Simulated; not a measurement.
# GeSe (Pnma): how G0W0 depends on its starting point, part 2 of 2

How much of the starting functional survives in the G0W0 gap of GeSe (Pnma)?

G0W0 on several functionals, plane waves, PAW. Known limits of the many-body steps: not at the basis limit; no spin-orbit coupling; coarse k mesh.

So far. Step 4 (G0W0 on PBE): Against the run with 2×4×4 mesh, 409 empty bands, screening to 100 eV on LDA, the gap moves by +0.013 eV, while the start moved by +0.05 eV. Step 5 (G0W0 on HSE06): Against the run with 2×4×4 mesh, 409 empty bands, screening to 100 eV on PBE, the gap moves by +0.19 eV, while the start moved by +0.51 eV.

The database entry behind the starting cell differs from later determinations by our own check (about 0.3 % short), so it need not match the best structure at ambient conditions.

In doubt: masses and optical values from hybrid runs of this build are listed as unsure (steps 5, 6, 7), which bears on the screening that GW takes from such a start.

**6. G0W0 on PBE0**

This step: G0W0 on PBE0, plane waves, PAW.

File input.yaml:

```yaml
crystal:
  lattice:
    - [10.79, 0.0, 0.0]
    - [0.0, 3.82, 0.0]
    - [0.0, 0.0, 4.38]
  atoms:
    - { symbol: Ge, position: [0.121, 0.75, 0.894] }
    - { symbol: Ge, position: [0.621, 0.75, 0.606] }
    - { symbol: Ge, position: [0.379, 0.25, 0.394] }
    - { symbol: Ge, position: [0.879, 0.25, 0.106] }
    - { symbol: Se, position: [0.852, 0.75, 0.497] }
    - { symbol: Se, position: [0.352, 0.75, 0.003] }
    - { symbol: Se, position: [0.648, 0.25, 0.997] }
    - { symbol: Se, position: [0.148, 0.25, 0.503] }
kpoints:
  mp_grid: { grid: [2, 4, 4] }
hamiltonian:
  xc: pbe0
scf:
  occupations: { method: fixed }
gw:
  n_empty_bands: 409
  ecut_chi: 100
  qp_bands: [v2, c2]
  qp_kpoints: band_edges
  screening: { model: contour_deformation }
```

Started as:

```
dft run input.yaml --threads 3 --pin off --max-ram 64512MiB --backend cuda --events-out ev --progress --plain --runs-dir out --devices 1 --max-vram 24GiB  # rebuilt from the run's record
```

Numbers of over 12 decimals in the logs are rounded to 6 here.

What it wrote:

```text
GPUs: using 1 of 1 available (devices: 1).
[...]
GPU FFT provider: cuFFT
GPU libraries: cuBLAS 13.8.1, cuFFT 12.4.0, cuSOLVER 12.3.2
Crystal: 8 atoms, lattice volume = 180.534 Å³
Basis set: ecut = 420 eV, 3547 PW (Γ)
Bands: 72, of which v1, the nominal top of the filled ones, is band 60 counted from 1 (59 counted from 0)
Symmetry: 8 space group operations
[...]
k-points: 18 of 32
[...]
1    61     10.4704    -8.3731    -3.4480   -11.5523  0.8080    10.2022    10.2016  root
     1    62     10.9661    -9.0907    -3.5526   -12.4302  0.8078    10.7534    10.7530  root
[...]
15    59      6.4749   -15.5816     1.2636   -14.4979  0.7871     6.6544     6.6548  root
    15    60      6.4749   -15.5816     1.2636   -14.4979  0.7871     6.6544     6.6548  root
    15    61     10.9164    -8.9079    -3.4816   -12.1382  0.8062    10.6657    10.6652  root
    15    62     10.9164    -8.9079    -3.4816   -12.1382  0.8062    10.6657    10.6652  root
[key lines of the parts left out:]
Free energy (F): -39066.682358 eV
Fermi energy:    8.123371 eV
```

Run time: 87 s. Hardware: 1 × NVIDIA H100 80GB HBM3 (shared by 3 runs) with 3 threads of AMD EPYC 7R13 (Zen 3), shared host; peak memory 2.9 GiB.

Numbers from this step:

```yaml
bands_summed: 469
rpa_eps_infinity_on_this_mesh_eigenvalues: 9.044, 9.512, 11.29
plane_waves_in_the_screening_matrix: 397
g0w0_gap_on_the_mesh: 1.414 eV
k_of_the_valence_top: 0, 0, 0
k_of_the_conduction_bottom: 0, 0, 0
starting_gap_on_the_mesh: 1.897 eV
least_direct_g0w0_gap_on_the_computed_points: 1.414 eV
```

Against the run with 2×4×4 mesh, 409 empty bands, screening to 100 eV on HSE06, the gap moves by +0.15 eV, while the start moved by +0.65 eV.

**7. G0W0 on Hartree-Fock**

This step: G0W0 on Hartree-Fock, plane waves, PAW.

Edit input.yaml of step 6 so:

```diff
@@ -17,3 +17,3 @@
 hamiltonian:
-  xc: pbe0
+  xc: hf
 scf:
```

What it wrote:

```text
GPUs: using 1 of 1 available (devices: 1).
[...]
GPU FFT provider: cuFFT
GPU libraries: cuBLAS 13.8.1, cuFFT 12.4.0, cuSOLVER 12.3.2
Crystal: 8 atoms, lattice volume = 180.534 Å³
Basis set: ecut = 420 eV, 3547 PW (Γ)
Bands: 72, of which v1, the nominal top of the filled ones, is band 60 counted from 1 (59 counted from 0)
Symmetry: 8 space group operations
[...]
k-points: 18 of 32
[...]
1    61     13.9414    -7.6401    -2.8913    -7.6603  0.8757    11.0961    11.0704  root
     1    62     14.6866    -8.3222    -3.0754    -8.3779  0.8745    11.6966    11.6668  root
[...]
15    59      5.2331   -15.8070     1.1532   -15.7630  0.8652     6.3376     6.3422  root
    15    60      5.2331   -15.8070     1.1532   -15.7630  0.8652     6.3376     6.3422  root
    15    61     14.4245    -7.8359    -2.9525    -7.8795  0.8745    11.5432    11.5157  root
    15    62     14.4245    -7.8359    -2.9525    -7.8795  0.8745    11.5432    11.5157  root
[key lines of the parts left out:]
Free energy (F): -38743.875083 eV
Fermi energy:    7.226229 eV
```

The job ended after 2.1 min (1 × NVIDIA H100 80GB HBM3 (shared by 3 runs) with 3 threads; peak memory 2.9 GiB; 2.9 min of CPU time).

Numbers from this step:

| Quantity | Value |
| --- | --- |
| bands summed | 469 |
| RPA ε∞ on this mesh (eigenvalues) | 4.264, 4.357, 4.485 |
| plane waves in the screening matrix | 397 |
| G0W0 gap on the mesh | 2.396 eV |
| k of the valence top | 0, 0, 0 |
| k of the conduction bottom | 0, 0, 0 |
| starting gap on the mesh | 6.163 eV |
| least direct G0W0 gap on the computed points | 2.396 eV |

Against the run with 2×4×4 mesh, 409 empty bands, screening to 100 eV on PBE0, the gap moves by +0.98 eV, while the start moved by +4.27 eV.

**8. Side by side**

All on the 2×4×4 mesh with 409 empty bands and screening to 100 eV. Times are wall times on 1 × NVIDIA H100 80GB HBM3 (shared by 3 runs) with 3 threads of AMD EPYC 7R13 (Zen 3), shared host, good to a factor of about two.

```
       start  starting gap (eV)  shift (eV)  G0W0 gap (eV)  RPA ε∞ (harmonic mean)  Z (valence, conduction)     time
      PBEsol               0.68       +0.38           1.06                   16.18               0.75, 0.77     26 s
         LDA               0.68       +0.38           1.06                   16.13               0.75, 0.77     34 s
         PBE               0.73       +0.34           1.08                   15.53               0.75, 0.77     20 s
       HSE06               1.24       +0.02           1.27                   11.69               0.78, 0.80  1.7 min
        PBE0               1.90       −0.48           1.41                    9.86               0.80, 0.81     87 s
Hartree-Fock               6.16       −3.77           2.40                    4.37               0.87, 0.88  2.1 min
```

The parts of the quasiparticle energy at the two band edges (eV; QP = start + Σx + Σc − Vxc):

```
   run               edge  start      Σx     Σc     Vxc     Z    QP
PBEsol        valence top   8.66  -16.42   1.04  -15.15  0.75  8.43
PBEsol  conduction bottom   9.34   -8.68  -3.43  -12.26  0.77  9.49
   LDA        valence top   8.46  -16.50   1.00  -15.44  0.75  8.40
   LDA  conduction bottom   9.15   -8.73  -3.48  -12.53  0.77  9.46
   PBE        valence top   8.79  -16.49   1.09  -15.09  0.75  8.48
   PBE  conduction bottom   9.53   -8.66  -3.41  -12.10  0.77  9.56
 HSE06        valence top   8.46  -16.52   1.07  -15.40  0.78  8.40
 HSE06  conduction bottom   9.70   -8.38  -3.40  -11.75  0.80  9.67
```

For a hybrid start, Vxc holds its share of exact exchange.

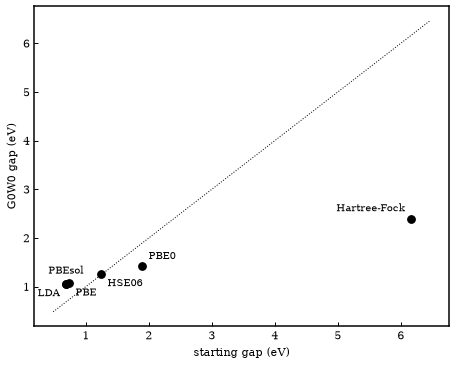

G0W0 gap against starting gap; on the dotted line the correction would vanish.

**9. Outcome**

```yaml
g0w0_pbesol: 1.06 eV (start 0.68 eV)
g0w0_lda: 1.06 eV (start 0.68 eV)
g0w0_pbe: 1.08 eV (start 0.73 eV)
g0w0_hse06: 1.27 eV (start 1.24 eV)
g0w0_pbe0: 1.41 eV (start 1.90 eV)
g0w0_hartree_fock: 2.40 eV (start 6.16 eV)
known_limits: not at the basis limit; no spin-orbit coupling; coarse k mesh
```

In words: The starting gaps span 5.48 eV and the G0W0 gaps 1.33 eV. Between PBEsol and Hartree-Fock, 1.33 eV of the 5.48 eV survives, 24 %. Hartree-Fock screens less than PBEsol (ε∞ 4.37 against 16.18). Of the 1.33 eV by which its G0W0 gap is higher, the correlation part gives +0.65 eV, and exchange with the one-particle terms, which follow the orbitals, +0.69 eV. On PBE0 and Hartree-Fock the correction is negative: that start lies above its own G0W0 value. The smallest correction, +0.02 eV, is on HSE06, the start nearest to reproducing itself. Bands and cutoff are finite, so the gap is not at the basis limit. The miss can reach some tenths of an eV and take either sign; the mesh is an error of its own. The 2×4×4 mesh is coarse for this cell (its supercell is 15 Å along the shortest edge). The RPA ε∞ on it, from the PBEsol start, is 13.57, 14.56 and 23.26; such meshes misread the long-range screening, most where the gap is narrow. The program warns that the mesh is coarse for exact exchange, which bears on the hybrid start's gap. The many-body steps are scalar-relativistic: spin-orbit coupling is not in them.

[Paths, hosts, dates, memory and timing lines, banners, echoed tables and standing remarks are left out of the program output.]

[Logs are printed without paths, hosts, clocks, repeated set-up lines and the standing remarks that a program may print on its own settings, such as how far it seeks lower states.]

[Runs of the session that timed out or met a known fault of the program may be left out.]

[Cells called generated may have been cut or substituted from an entry of the Crystallography Open Database or the Materials Project.]

[Hosts, paths, dates, database ids (printed as entryN), source tags and the programs' standing remarks are cut or masked in the printed files.]
